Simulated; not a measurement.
Geometry relaxation, with input and output: Al

System: Al (R-3m, 3 atoms in the cell).
Method: DFT PBE, scalar-relativistic, plane waves, PAW, no spin polarisation.

The structure derives from a Materials Project entry. It belongs to a series of runs on one base structure; here: film's bulk on the substrate's plane, third vector and atoms relaxed. Figures and captions count atoms from 1; the log counts them from 0 in places.

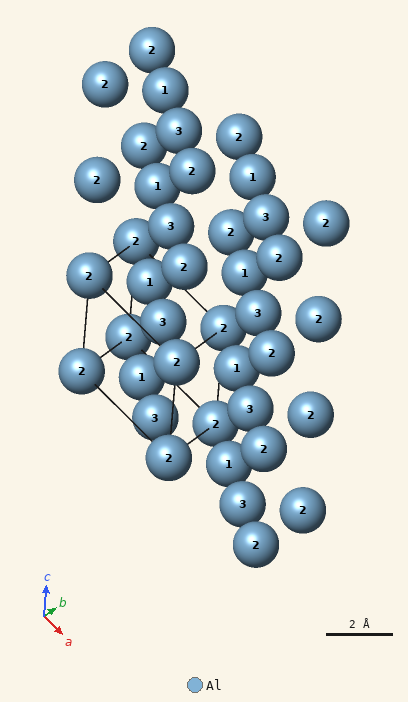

Figure 1. The input geometry (spheres-only view of the cell of the calculation, repeated 2 × 1 × 3, seen slightly off an axis; atoms are numbered from 1 in the order of the input).

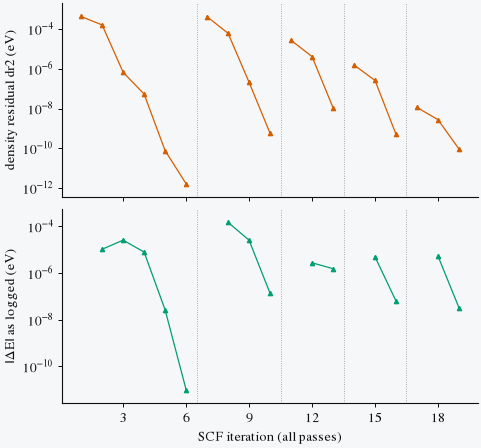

Figure 2. Convergence of the self-consistent field: density residual dr2 and size of the energy change against the SCF iteration. The dotted lines part the SCF passes of the relaxation: geometry steps, rejected trials and re-solves on a re-selected basis. The 5 passes take 3 to 6 iterations each, 19 in all.

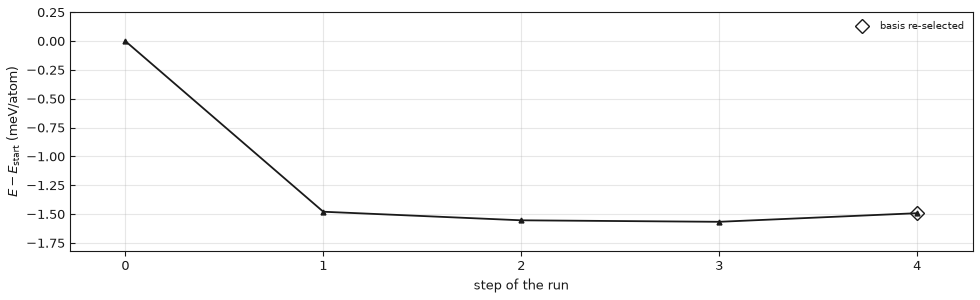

Figure 3. Progress of the relaxation, step by step (the first geometry is step 0 here and step 1 in the log).

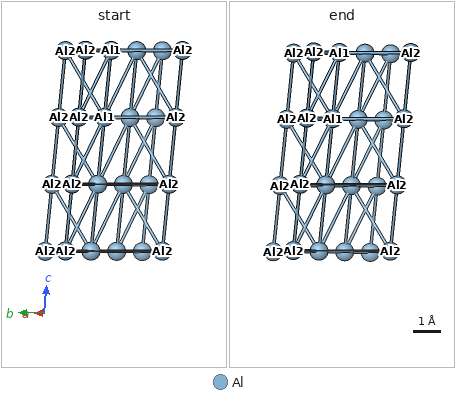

Figure 4. Before (left) and after (right) the relaxation, at one scale (ball-and-stick view of the cell of the calculation, repeated 1 × 1 × 3, seen at an oblique angle). After 3 geometry steps the energy has fallen by 1.6 meV per atom. All forces vanish by symmetry, so only the cell relaxes. The pressure goes from 5.75 to 6.85 GPa. No atom moves by more than 0.005 Å relative to the cell. The drawn cell changes as follows: a = b stay at 4.681 Å, c 2.943 → 2.930 Å (−0.4 %), α 74.6° → 74.2°, β 122.0° → 123.0°; the volume changes by −1.5 %. Distances before and after: Al1–Al2 2.943 → 2.902 Å, Al1–Al1 2.943 → 2.930 Å. The space group (tolerance 0.01 Å) goes from R-3m (No. 166) to C2/m (No. 12). A last SCF at the same geometry on a re-selected plane-wave basis shifts the energy by +0.1 meV per atom. (Atoms are counted from 1 in the order of the input.)

These pictures come from the run below.

## Input
```yaml
crystal:
  lattice:
    - [4.6805252882, 0.0, 0.0]
    - [-2.3402626441, 4.0534538026, 0.0]
    - [-1.5601750961, 0.0, 2.4955304667]
  atoms:
    - { symbol: Al, position: [0.3333333333, 0.6666666667, 0.0] }
    - { symbol: Al, position: [0.0, 0.0, 0.0] }
    - { symbol: Al, position: [0.6666666667, 0.3333333333, 0.0] }
basis:
  ecutwfc: 420
kpoints:
  mp_grid: { grid: [9, 9, 14] }
hamiltonian:
  xc: pbe
scf:
  occupations: { method: gaussian, width: 0.1 }
output:
  forces: true
  stress: true
  eigenvalues: true
relax:
  adjacent_minimum: "off"
  f_tol: 0.01
  max_steps: 50
  cell: { fix: [a, b, gamma], stress_tol: 0.1 }
```

Command:
```bash
dft run input.yaml --threads 4 --pin off --max-ram 8192MiB --backend cpu --events-out ev --progress --plain --runs-dir out
```

## What the program printed
```
Engine: dft, aarch64-unknown-linux-gnu
Pseudopotentials: kind: paw
Pseudopotential: Al, paw, valence charge 3, recommended cutoff 420 eV (normal), Al.paw
Functional definition: PBE
  parameter kappa = 0.804
  parameter beta = 0.06672455060314922
  exchange = pbe_x(kappa = kappa, mu = beta*pi^2/3)
  correlation = pbe_c(beta = beta)
Crystal: 3 atoms, lattice volume = 47.346 Å³
Basis set: ecut = 420 eV, 913 PW (Γ), exchange–correlation on 64×64×40 points (8 copies of the dense FFT grid, shifted against one another)
Bands: 9, of which v1, the nominal top of the filled ones, is band 5 counted from 1 (4 counted from 0)
Symmetry: 12 space group operations
Space group: R-3m (ITA 166), of the structure as read, at distance tolerance 3.6e-5 Å
k-points: 320 of 1134
Non-local potential: Al, projectors of the file, l = 0: 2, l = 1: 2, l = 2: 1
PAW form: soft (Blöchl's): semilocal exchange-correlation on the pseudo side does not see the compensation charge
PAW one-centre angular grid: Al, 110 points (default); XC on 64 Gauss nodes
Initial density: superposition of atomic densities (neutral atoms: chi_scale 0, normalization atom), corrected by the library's trained network
Initial wavefunctions: pseudopotential atomic-orbital guess
Functional: x = pbe(κ = 0.804, μ = 0.2195149727645171), c = pbe(β = 0.06672455060314922)
SCF iter   1: F=—  HF=-1612.357039 eV  |F-HF|=—  |Δ(HF+E_count)|=         —  Δρ=9.24e-4  dr2=4.24e-4  ethr=1.77e-3  ⟨swp⟩=5.5  Hψ=22427  notcnv=0
preconditioner: auto → none  [metal: Δε(μ)=0.011 eV  Ē_g=8.146 eV  σ=0.100 eV  W_gap=0.06  n_scr=6 (ndim 8)  ℏωp=16.2 eV  f_vac=0.000  D(μ)=0.85/eV (n_scr^D=6)  sad-step TF]
SCF iter   2: F=—  HF=-1612.357029 eV  |F-HF|=—  |Δ(HF+E_count)|=   1.06e-5  Δρ=5.53e-4  dr2=1.59e-4  ethr=4.71e-6  ⟨swp⟩=1.7  Hψ=5877  notcnv=0
SCF iter   3: F=—  HF=-1612.357003 eV  |F-HF|=—  |Δ(HF+E_count)|=   2.59e-5  Δρ=4.04e-5  dr2=6.66e-7  ethr=1.77e-6  ⟨swp⟩=2.0  Hψ=3783  notcnv=0
SCF iter   4: F=—  HF=-1612.356995 eV  |F-HF|=—  |Δ(HF+E_count)|=   8.03e-6  Δρ=1.22e-5  dr2=5.31e-8  ethr=7.40e-9  ⟨swp⟩=1.3  Hψ=3024  notcnv=0
iter 5 did not close the SCF: its close was put off for the readings that it lacked (scf_convergence_deferred on its scf_iter line)
SCF iter   5: F=-1612.356995 eV  HF=-1612.356995 eV  |F-HF|=2.43e-11  |Δ(HF+E_count)|=   2.68e-8  Δρ=4.10e-7  dr2=7.62e-11  ethr=5.90e-10  ⟨swp⟩=1.0  Hψ=2750  notcnv=0
SCF iter   6: F=-1612.356995 eV  HF=-1612.356995 eV  |F-HF|=4.55e-13  |Δ(HF+E_count)|=  1.02e-11  Δρ=6.04e-8  dr2=1.65e-12  ethr=1.00e-12  ⟨swp⟩=2.0  Hψ=11037  notcnv=0
SCF 1 converged in 6 iterations: F = -1612.356995 eV  dr2 = 1.65e-12
  greatest PAW one-centre occupation: 0.451 electrons in one spin orbital (limit 2), on the Al atom at site 2 (counted from 0), in its partial waves of l = 0
relax step   1: F+E_penalty+E_count = -1612.35699496 eV  Δ(F+E_penalty+E_count) = +0.000e0 eV  max|allowed force component| = 1.506e-25 eV/Å  Δτ_max = 0.0000 Å  P = +5.754 GPa  Ω = 47.346 Å³  fix = [a, b, gamma]  reactions: a +7.509, b +11.309 GPa; gamma -2.194 GPa/rad  (6 SCF iters, dr2 threshold 1.00e-7 eV, accepted)
Crystal: 3 atoms, lattice volume = 46.740 Å³
Basis set: ecut = 420 eV, 905 PW (Γ), exchange–correlation on 64×64×40 points (8 copies of the dense FFT grid, shifted against one another)
Initial density: handed on by an earlier stage of this run
Initial wavefunctions: those handed on with the density
iter 1 solved again at ethr=4.44e-6 eV; its pass at ethr=3.10e-3 eV (dr2=3.99e-4 eV) is discarded
SCF iter   1: F=—  HF=-1612.361607 eV  |F-HF|=—  |Δ(HF+E_count)|=         —  Δρ=8.30e-4  dr2=4.13e-4  ethr=4.44e-6  ⟨swp⟩=2.5  Hψ=23842  notcnv=0
preconditioner: auto → none  [metal: Δε(μ)=0.008 eV  Ē_g=8.209 eV  σ=0.100 eV  W_gap=0.04  n_scr=6 (ndim 8)  ℏωp=16.3 eV  f_vac=0.000  D(μ)=1.02/eV (n_scr^D=6)]
SCF iter   2: F=—  HF=-1612.361458 eV  |F-HF|=—  |Δ(HF+E_count)|=   1.50e-4  Δρ=3.26e-4  dr2=6.07e-5  ethr=4.44e-6  ⟨swp⟩=1.0  Hψ=2880  notcnv=0
SCF iter   3: F=—  HF=-1612.361432 eV  |F-HF|=—  |Δ(HF+E_count)|=   2.59e-5  Δρ=2.37e-5  dr2=2.09e-7  ethr=3.33e-9  ⟨swp⟩=4.0  Hψ=15435  notcnv=0
SCF iter   4: F=-1612.361432 eV  HF=-1612.361432 eV  |F-HF|=1.08e-10  |Δ(HF+E_count)|=   1.37e-7  Δρ=1.07e-6  dr2=5.69e-10  ethr=2.32e-9  ⟨swp⟩=2.0  Hψ=8508  notcnv=0
SCF 2 converged in 4 iterations: F = -1612.361432 eV  dr2 = 5.69e-10
relax step   2: F+E_penalty+E_count = -1612.36143152 eV  Δ(F+E_penalty+E_count) = -4.437e-3 eV  max|allowed force component| = 4.684e-25 eV/Å  Δτ_max = 0.0000 Å  P = +6.687 GPa  Ω = 46.740 Å³  energy of the carried Pulay correction = +2.326e-4 eV  fix = [a, b, gamma]  reactions: a +7.979, b +12.310 GPa; gamma -2.500 GPa/rad  (4 SCF iters, dr2 threshold 3.00e-7 eV, accepted)
Crystal: 3 atoms, lattice volume = 46.618 Å³
Basis set: ecut = 420 eV, 901 PW (Γ), exchange–correlation on 64×64×40 points (8 copies of the dense FFT grid, shifted against one another)
iter 1 solved again at ethr=2.94e-7 eV; its pass at ethr=3.10e-3 eV (dr2=2.65e-5 eV) is discarded
SCF iter   1: F=—  HF=-1612.361659 eV  |F-HF|=—  |Δ(HF+E_count)|=         —  Δρ=2.19e-4  dr2=2.70e-5  ethr=2.94e-7  ⟨swp⟩=2.2  Hψ=22806  notcnv=0
preconditioner: auto → none  [metal: Δε(μ)=0.006 eV  Ē_g=8.218 eV  σ=0.100 eV  W_gap=0.03  n_scr=6 (ndim 8)  ℏωp=16.3 eV  f_vac=0.000  D(μ)=0.99/eV (n_scr^D=6)]
SCF iter   2: F=—  HF=-1612.361656 eV  |F-HF|=—  |Δ(HF+E_count)|=   2.78e-6  Δρ=8.77e-5  dr2=4.08e-6  ethr=2.94e-7  ⟨swp⟩=1.0  Hψ=2880  notcnv=0
SCF iter   3: F=-1612.361655 eV  HF=-1612.361655 eV  |F-HF|=2.19e-9  |Δ(HF+E_count)|=   1.55e-6  Δρ=6.20e-6  dr2=1.11e-8  ethr=3.33e-9  ⟨swp⟩=3.0  Hψ=10304  notcnv=0
SCF 3 converged in 3 iterations: F = -1612.361655 eV  dr2 = 1.11e-8
relax step   3: F+E_penalty+E_count = -1612.36165482 eV  Δ(F+E_penalty+E_count) = -2.233e-4 eV  max|allowed force component| = 4.200e-25 eV/Å  Δτ_max = 0.0000 Å  P = +6.892 GPa  Ω = 46.618 Å³  energy of the carried Pulay correction = +2.796e-4 eV  fix = [a, b, gamma]  reactions: a +8.153, b +12.496 GPa; gamma -2.507 GPa/rad  (3 SCF iters, dr2 threshold 3.00e-7 eV, accepted)
Crystal: 3 atoms, lattice volume = 46.635 Å³
iter 1 solved again at ethr=1.71e-8 eV; its pass at ethr=3.10e-3 eV (dr2=1.54e-6 eV) is discarded
SCF iter   1: F=—  HF=-1612.361689 eV  |F-HF|=—  |Δ(HF+E_count)|=         —  Δρ=5.47e-5  dr2=1.54e-6  ethr=1.71e-8  ⟨swp⟩=2.1  Hψ=22926  notcnv=0
preconditioner: auto → none  [metal: Δε(μ)=0.007 eV  Ē_g=8.218 eV  σ=0.100 eV  W_gap=0.04  n_scr=6 (ndim 8)  ℏωp=16.3 eV  f_vac=0.000  D(μ)=1.01/eV (n_scr^D=6)]
SCF iter   2: F=—  HF=-1612.361694 eV  |F-HF|=—  |Δ(HF+E_count)|=   5.01e-6  Δρ=2.30e-5  dr2=2.59e-7  ethr=1.71e-8  ⟨swp⟩=1.0  Hψ=2880  notcnv=0
SCF iter   3: F=-1612.361694 eV  HF=-1612.361694 eV  |F-HF|=1.80e-10  |Δ(HF+E_count)|=   6.42e-8  Δρ=1.39e-6  dr2=5.07e-10  ethr=6.10e-10  ⟨swp⟩=3.9  Hψ=7897  notcnv=0
SCF 4 converged in 3 iterations: F = -1612.361694 eV  dr2 = 5.07e-10
relax step   4: F+E_penalty+E_count = -1612.36169397 eV  Δ(F+E_penalty+E_count) = -3.915e-5 eV  max|allowed force component| = 3.978e-25 eV/Å  Δτ_max = 0.0000 Å  P = +6.861 GPa  Ω = 46.635 Å³  energy of the carried Pulay correction = +2.730e-4 eV  fix = [a, b, gamma]  reactions: a +8.120, b +12.472 GPa; gamma -2.513 GPa/rad  (3 SCF iters, dr2 threshold 5.49e-8 eV, accepted)
Initial wavefunctions: pseudopotential atomic-orbital guess (no wavefunctions were taken with the density)
iter 1 solved again at ethr=5.49e-9 eV; its pass at ethr=3.10e-3 eV (dr2=4.94e-7 eV) is discarded
SCF iter   1: F=—  HF=-1612.361464 eV  |F-HF|=—  |Δ(HF+E_count)|=         —  Δρ=1.61e-5  dr2=1.13e-8  ethr=5.49e-9  ⟨swp⟩=3.1  Hψ=31296  notcnv=0
SCF iter   2: F=—  HF=-1612.361470 eV  |F-HF|=—  |Δ(HF+E_count)|=   5.40e-6  Δρ=8.06e-6  dr2=2.75e-9  ethr=1.26e-10  ⟨swp⟩=2.0  Hψ=4313  notcnv=0
SCF iter   3: F=-1612.361470 eV  HF=-1612.361470 eV  |F-HF|=3.39e-11  |Δ(HF+E_count)|=   3.30e-8  Δρ=5.38e-7  dr2=9.21e-11  ethr=1.33e-12  ⟨swp⟩=2.6  Hψ=10636  notcnv=0
SCF 5 converged in 3 iterations: F = -1612.361470 eV  dr2 = 9.21e-11
relax step   5: F+E_penalty+E_count = -1612.36146973 eV  Δ(F+E_penalty+E_count) = +2.242e-4 eV  max|allowed force component| = 5.028e-25 eV/Å  Δτ_max = 0.0000 Å  P = +6.853 GPa  Ω = 46.635 Å³  fix = [a, b, gamma]  reactions: a +8.117, b +12.467 GPa; gamma -2.511 GPa/rad  stress off target by 3.64e-2 GPa on what of the cell is left free  SCF on the basis re-selected at this cell (its energy is not comparable with the rows above)  (3 SCF iters)
basis re-selected at this cell: Δ(F+E_penalty+E_count) = +2.242e-4 eV, ΔP = -0.008 GPa vs the last step (what re-selecting the basis moved, of the pressure what is left beyond the Pulay correction that the steps carried, after the strain that the cell walked since its last selection, with what the two solves' SCF thresholds leave and, on support functions, any second-order correction that the steps lacked; it is no measure of the basis error at this ecutwfc). This SCF's stress stands 3.64e-2 GPa from its target on what of the cell is left free (relax.cell.stress_tol is 1.00e-1 GPa) and its largest allowed force component is 5.03e-25 eV/Å (relax.f_tol is 1.00e-2 eV/Å): within both
SCF converged after 3 iterations
Free energy (F): -1612.361470 eV
Harris-Foulkes:  -1612.361470 eV  (|F-HF|=3.39e-11)
Internal energy: -1612.356440 eV  (E = F + TS)
E sigma→0 (E₀):  -1612.358955 eV
Entropy (-TS):   -0.005030 eV (-1.677 meV/atom)
Fermi energy:    8.543561 eV
--- Per-component energies (eV) ---
  E_band       = 35.729151
  E_kinetic    = 71.405303
  E_local      = 31.651856  (includes V_loc(G=0)·N_el)
  E_nonlocal   = 31.590448
  E_hartree    = 0.488519
  E_xc         = -120.482287
  E_vxc        = -88.536313  (∫ρ·V_xc dr)
  E_paw        = -1402.451633  (= ΣΔE_a)
  E_vpaw       = -11.359181  (= ΣTr[D̂ρ^β])
  E_aug_tail   = -0.000007  (compensation charges beyond the density's cutoff)
  E_ewald      = -224.558640
  E_smearing   = -0.005030  (= −TS)
  E_closure    = 0.000000  (closes the sum)
  Σ components = -1612.361470   (vs F -1612.361470, Δ=0.00e0)
--- Forces (eV/Å), atoms counted from 1 ---
  atom   1  Al     0.00000000     0.00000000     0.00000000
  atom   2  Al     0.00000000     0.00000000     0.00000000
  atom   3  Al    -0.00000000     0.00000000     0.00000000
  max |Σ_I F_I| component: 7.54e-25 eV/Å
--- Stress (GPa, compression-positive) ---
       10.145530      -0.000000      -0.093300
       -0.000000      10.437299      -0.000000
       -0.093300      -0.000000      -0.023805
  P = ⅓ Tr σ = 6.8530 GPa (68.530 kbar)
--- Band table (eV; the first three rows and the last of 320) ---
  k-point 0: bands = ["-2.9749", "5.6556", "5.6556", "7.6611", "7.6611", "9.5074", "9.5074", "14.9632", "14.9632"]
  k-point 1: bands = ["-2.8503", "5.7530", "5.7530", "7.2617", "7.2617", "10.1456", "10.1456", "13.7543", "13.7543"]
  k-point 2: bands = ["-2.4773", "5.9860", "5.9860", "6.7290", "6.7290", "11.4400", "11.4400", "12.1140", "12.1140"]
  k-point 319: bands = ["-1.4934", "2.8763", "2.8763", "7.1513", "7.1513", "13.8952", "13.8952", "15.7296", "16.7979"]
--- Relaxed structure (4 steps of the walk, 4 accepted, 1 SCFs on fresh bases) ---
  F+E_penalty+E_count = -1612.36146973 eV   max|allowed force component| = 5.028e-25 eV/Å   (the final SCF, on the basis selected at the relaxed cell)
  cell:  # Å, volume = 46.6350 Å³
    - [4.680406041278386, -2.744147360013036e-16, -0.03341051098812891]
    - [-2.3402030206391933, 4.053453802599999, 0.016705255494064465]
    - [-1.5779489349063478, 9.704823866151762e-17, 2.4693831663592487]
  atoms:
    - { symbol: Al, position: [0.33333333333333337, 0.6666666666666666, 3.8823366817253997e-19] }
    - { symbol: Al, position: [7.482626986155251e-36, -4.124418999826255e-38, 2.3581302731859854e-35] }
    - { symbol: Al, position: [0.6666666666666666, 0.3333333333333333, 8.673617379884035e-19] }
```

## Trajectory as extended XYZ (Å, eV, eV/Å), 5 frames, from step=1 to step=5
```
3
Lattice="4.6805 0.0000 0.0000 -2.3403 4.0535 0.0000 -1.5602 0.0000 2.4955" Properties=species:S:1:pos:R:3:forces:R:3 step=1 energy=-1612.35700 pressure_GPa=5.75
Al    0.0000    2.7023    0.0000    0.0000   0.0000   0.0000
Al    0.0000    0.0000    0.0000    0.0000   0.0000   0.0000
Al    2.3403    1.3512    0.0000    0.0000   0.0000   0.0000
3
Lattice="4.6805 0.0000 -0.0236 -2.3402 4.0535 0.0118 -1.5727 0.0000 2.4715" Properties=species:S:1:pos:R:3:forces:R:3 step=2 energy=-1612.36143 pressure_GPa=6.69
Al    0.0000    2.7023    0.0000    0.0000   0.0000   0.0000
Al    0.0000    0.0000    0.0000    0.0000   0.0000   0.0000
Al    2.3402    1.3512   -0.0118    0.0000   0.0000   0.0000
3
Lattice="4.6804 0.0000 -0.0396 -2.3402 4.0535 0.0198 -1.5812 0.0000 2.4706" Properties=species:S:1:pos:R:3:forces:R:3 step=3 energy=-1612.36165 pressure_GPa=6.89
Al    0.0000    2.7023    0.0000    0.0000   0.0000   0.0000
Al    0.0000    0.0000    0.0000    0.0000   0.0000   0.0000
Al    2.3402    1.3512   -0.0198    0.0000   0.0000   0.0000
3
Lattice="4.6804 0.0000 -0.0334 -2.3402 4.0535 0.0167 -1.5779 0.0000 2.4694" Properties=species:S:1:pos:R:3:forces:R:3 step=4 energy=-1612.36169 pressure_GPa=6.86
Al    0.0000    2.7023    0.0000    0.0000   0.0000   0.0000
Al    0.0000    0.0000    0.0000    0.0000   0.0000   0.0000
Al    2.3402    1.3512   -0.0167    0.0000   0.0000   0.0000
3
Lattice="4.6804 0.0000 -0.0334 -2.3402 4.0535 0.0167 -1.5779 0.0000 2.4694" Properties=species:S:1:pos:R:3:forces:R:3 step=5 energy=-1612.36147 pressure_GPa=6.85
Al    0.0000    2.7023    0.0000    0.0000   0.0000   0.0000
Al    0.0000    0.0000    0.0000    0.0000   0.0000   0.0000
Al    2.3402    1.3512   -0.0167    0.0000   0.0000   0.0000
```

## Key numbers

```csv
quantity,value
outcome,converged
space group (tolerance 0.01 Å),R-3m (166) → C2/m (12)
electrons treated,9
free energy,−1612.3615 eV
Fermi energy,8.544 eV
gap on the k-point mesh,none (metallic)
pressure,6.85 GPa
final volume,46.63 Å³
largest force (length of the vector) at the end,under 0.001 eV/Å
final cell,"a = 4.681 Å, b = 4.681 Å, c = 2.930 Å, α = 74.20°, β = 122.99°, γ = 120.00°"
hardware,"4 threads of Arm Neoverse V2, 24 GiB of memory available, shared host"
wall time,8.4 s (CPU time 32 s)
peak memory,0.45 GiB
```
